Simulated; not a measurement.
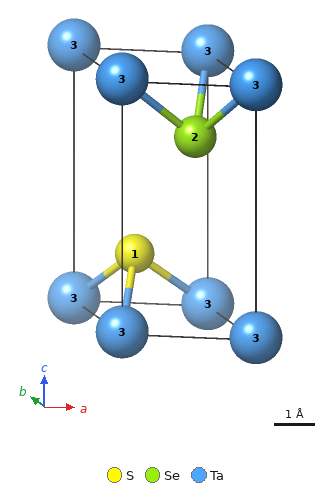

Fig. 1: The input geometry (ball-and-stick view of the cell of the calculation, seen slightly off an axis; atoms are numbered from 1 in the order of the input). An atom can appear more than once, as a periodic image. Near neighbours in the periodic cell (some may lie outside the picture): S has 3 Ta at 2.46 Å; Se has 3 Ta at 2.59 Å; Ta has 3 S at 2.46 Å and 3 Se at 2.59 Å.

Run report: TaSeS, single-point calculation

- system: TaSeS (P3m1, 3 atoms in the cell)
- method: DFT PBEsol, scalar-relativistic, plane waves, PAW, no spin polarisation

The structure derives from a Materials Project entry. It belongs to a series of runs on one base structure; here: no spin polarisation. Figures and captions count atoms from 1; the log counts them from 0 in places.

**The input**
```yaml
crystal:
  lattice:
    - [3.389565601, 0.0, 0.0]
    - [-1.6947828005, 2.9354499182, 0.0]
    - [0.0, 0.0, 6.5662770043]
  atoms:
    - { symbol: S, position: [0.3333333333, 0.6666666667, 0.2377851326] }
    - { symbol: Se, position: [0.6666666667, 0.3333333333, 0.7522504689] }
    - { symbol: Ta, position: [0.0, 0.0, 0.0099643985] }
basis:
  ecutwfc: 420
  ecutrho_ratio: 4
kpoints:
  mp_grid: { grid: [12, 12, 6] }
hamiltonian:
  xc: pbesol
scf:
  occupations: { method: gaussian, width: 0.05 }
output:
  forces: true
  stress: true
  eigenvalues: true
```

Run on 4 threads of Arm Neoverse V2, 24 GiB of memory available, shared host.

Command:
```bash
dft run input.yaml --threads 4 --pin off --max-ram 9216MiB --backend cpu --events-out ev --progress --plain --runs-dir out
```

**The program's output**
```
Engine: dft, aarch64-unknown-linux-gnu
Pseudopotentials: kind: paw
Pseudopotential: S, paw, valence charge 6, recommended cutoff 420 eV (normal), S.paw
Pseudopotential: Se, paw, valence charge 16, recommended cutoff 420 eV (normal), Se.paw
Pseudopotential: Ta, paw, valence charge 13, recommended cutoff 420 eV (normal), Ta.paw
Functional definition: PBEsol
  exchange = pbesol_x
  correlation = pbesol_c
Crystal: 3 atoms, lattice volume = 65.334 Å³
Basis set: ecut = 420 eV, 1293 PW (Γ), exchange–correlation on 48×48×90 points (8 copies of the dense FFT grid, shifted against one another)
Bands: 22, of which v1, the nominal top of the filled ones, is band 18 counted from 1 (17 counted from 0)
Symmetry: 6 space group operations
Space group: P3m1 (ITA 156), of the structure as read, at distance tolerance 4.0e-5 Å
k-points: 100 of 864 (time reversal used)
Non-local potential: S, projectors of the file, l = 0: 2, l = 1: 2, l = 2: 2
Non-local potential: Se, projectors of the file, l = 0: 2, l = 1: 2, l = 2: 3, l = 3: 1
Non-local potential: Ta, projectors of the file, l = 0: 3, l = 1: 2, l = 2: 2, l = 3: 1
PAW form: soft (Blöchl's): semilocal exchange-correlation on the pseudo side does not see the compensation charge
PAW frozen core: S, regenerated for the run's functional, and the local potential with it (the file was generated under x = pbe(κ = 0.804, μ = 0.2195149727645171), c = pbe(β = 0.06672455060314922))
PAW frozen core: Se, regenerated for the run's functional, and the local potential with it (the file was generated under x = pbe(κ = 0.804, μ = 0.2195149727645171), c = pbe(β = 0.06672455060314922))
PAW frozen core: Ta, regenerated for the run's functional, and the local potential with it (the file was generated under x = pbe(κ = 0.804, μ = 0.2195149727645171), c = pbe(β = 0.06672455060314922))
PAW one-centre angular grid: S, 110 points (default); XC on 64 Gauss nodes
PAW one-centre angular grid: Se, 590 points (default); XC on 64 Gauss nodes
PAW one-centre angular grid: Ta, 590 points (default); XC on 64 Gauss nodes
Initial density: superposition of atomic densities (neutral atoms: chi_scale 0, normalization atom), corrected by the library's trained network
Initial wavefunctions: pseudopotential atomic-orbital guess
Functional: x = pbesol(κ = 0.804, μ = 0.12345679012345678), c = pbesol(β = 0.046)
SCF iter   1: F=—  HF=-16118.444335 eV  |F-HF|=—  |Δ(HF+E_count)|=         —  Δρ=4.46e-3  dr2=2.53e-2  ethr=1.77e-3  ⟨swp⟩=6.0  Hψ=10657  notcnv=0
preconditioner: auto → LDOS  [metal: Δε(μ)=0.017 eV  Ē_g=8.518 eV  σ=0.050 eV  W_gap=0.19  n_scr=22 (ndim 8)  ℏωp=18.9 eV  f_vac=0.075  D(μ)=1.80/eV (n_scr^D=10)  β→1.0]
SCF iter   2: F=—  HF=-16118.440604 eV  |F-HF|=—  |Δ(HF+E_count)|=   3.73e-3  Δρ=1.84e-3  dr2=1.89e-3  ethr=7.22e-5  ⟨swp⟩=2.0  Hψ=4074  notcnv=0  defer=25
SCF iter   3: F=—  HF=-16118.440018 eV  |F-HF|=—  |Δ(HF+E_count)|=   5.86e-4  Δρ=5.77e-4  dr2=3.88e-4  ethr=5.40e-6  ⟨swp⟩=2.0  Hψ=3831  notcnv=0  defer=25
SCF iter   4: F=—  HF=-16118.439898 eV  |F-HF|=—  |Δ(HF+E_count)|=   1.20e-4  Δρ=1.71e-4  dr2=4.06e-5  ethr=1.11e-6  ⟨swp⟩=2.0  Hψ=3830  notcnv=0  defer=25
SCF iter   5: F=—  HF=-16118.439860 eV  |F-HF|=—  |Δ(HF+E_count)|=   3.85e-5  Δρ=3.64e-5  dr2=1.26e-6  ethr=1.16e-7  ⟨swp⟩=2.0  Hψ=2887  notcnv=0  defer=25
SCF iter   6: F=-16118.439860 eV  HF=-16118.439860 eV  |F-HF|=1.30e-8  |Δ(HF+E_count)|=   1.47e-7  Δρ=9.68e-6  dr2=5.87e-8  ethr=2.86e-10  ⟨swp⟩=4.8  Hψ=10262  notcnv=0
SCF 1 converged in 6 iterations: F = -16118.439860 eV  dr2 = 5.87e-8
  greatest PAW one-centre occupation: 1.000 electrons in one spin orbital (limit 2), on the Se atom at site 1 (counted from 0), in its partial waves of l = 2
SCF converged after 6 iterations
Free energy (F): -16118.439860 eV
Harris-Foulkes:  -16118.439860 eV  (|F-HF|=1.30e-8)
Internal energy: -16118.437555 eV  (E = F + TS)
E sigma→0 (E₀):  -16118.438707 eV
Entropy (-TS):   -0.002304 eV (-0.768 meV/atom)
Fermi energy:    10.182238 eV
--- Per-component energies (eV) ---
  E_band       = -570.001889
  E_kinetic    = 591.745959
  E_local      = -4197.908855  (includes V_loc(G=0)·N_el)
  E_nonlocal   = -547.113358
  E_hartree    = 1937.723873
  E_xc         = -416.886778
  E_vxc        = -389.825662  (∫ρ·V_xc dr)
  E_paw        = -10724.452276  (= ΣΔE_a)
  E_vpaw       = 97.663901  (= ΣTr[D̂ρ^β])
  E_aug_tail   = -0.000451  (compensation charges beyond the density's cutoff)
  E_ewald      = -2762.829715
  E_core_change = 1.284046  (= ΣΔE_core)
  E_smearing   = -0.002304  (= −TS)
  E_closure    = 0.000000  (closes the sum)
  Σ components = -16118.439860   (vs F -16118.439860, Δ=0.00e0)
--- Forces (eV/Å), atoms counted from 1 ---
  atom   1  S      0.00000000    -0.00000000    -0.00658969
  atom   2  Se     0.00000000     0.00000000     0.00167837
  atom   3  Ta     0.00000000    -0.00000000     0.00469584
  max |Σ_I F_I| component: 2.15e-4 eV/Å
--- Stress (GPa, compression-positive) ---
       -0.824655      -0.000000       0.000000
       -0.000000      -0.824655       0.000000
        0.000000       0.000000      -1.007133
  P = ⅓ Tr σ = -0.8855 GPa (-8.855 kbar)
--- Band table (eV; the first three rows and the last of 100) ---
  k-point 0: bands = ["-58.4930", "-37.6476", "-37.6476", "-37.6354", "-37.6354", "-37.6281", "-24.9631", "-24.9420", "-24.9420", "-4.6564", "-3.1434", "3.5824", "6.6376", "6.6376", "8.4089", "10.0119", "10.0119", "10.1192", "10.3721", "10.3721", "14.1726", "14.1726"]
  k-point 1: bands = ["-58.4930", "-37.6476", "-37.6476", "-37.6354", "-37.6354", "-37.6281", "-24.9631", "-24.9420", "-24.9420", "-4.6269", "-3.1979", "3.7353", "6.6405", "6.6405", "7.9464", "9.9957", "9.9957", "10.3694", "10.3694", "10.4198", "14.2171", "14.2171"]
  k-point 2: bands = ["-58.4930", "-37.6476", "-37.6476", "-37.6354", "-37.6354", "-37.6281", "-24.9631", "-24.9420", "-24.9420", "-4.5613", "-3.3120", "4.0977", "6.6462", "6.6462", "7.1846", "9.9639", "9.9639", "10.3640", "10.3640", "10.7889", "14.3074", "14.3074"]
  k-point 99: bands = ["-58.4808", "-37.6464", "-37.6460", "-37.6361", "-37.6356", "-37.6264", "-25.1218", "-25.1181", "-24.9042", "-2.6246", "-2.6182", "4.8749", "4.9172", "5.0688", "6.5655", "6.7111", "6.7799", "11.4499", "11.4994", "11.6451", "14.8110", "15.0156"]
```

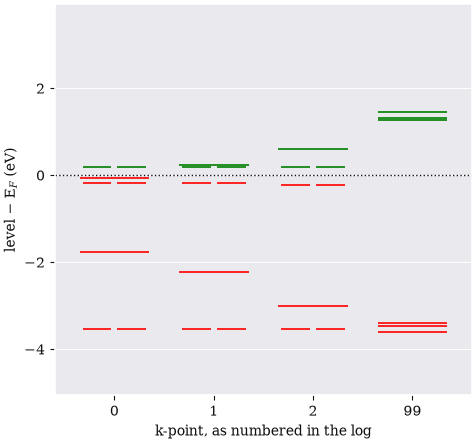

Fig. 2: Kohn–Sham levels near the Fermi level (dotted) at the few k-points that the log prints; levels within 0.02 eV of each other stand side by side. The system is metallic on the full mesh.

**Results in brief**

```csv
quantity,value
outcome,converged
space group (tolerance 0.01 Å),P3m1 (156)
electrons treated,35
free energy,−16118.4399 eV
Fermi energy,10.182 eV
gap on the k-point mesh,none (metallic)
pressure,−0.89 GPa
largest force (length of the vector),0.007 eV/Å
wall time,3 s (CPU time 9.7 s)
peak memory,0.48 GiB
```

**Notes**

Spin–orbit coupling is left out, which matters for Ta. The cell holds an odd number of electrons but the run has no spin polarisation, so a band is left half filled.
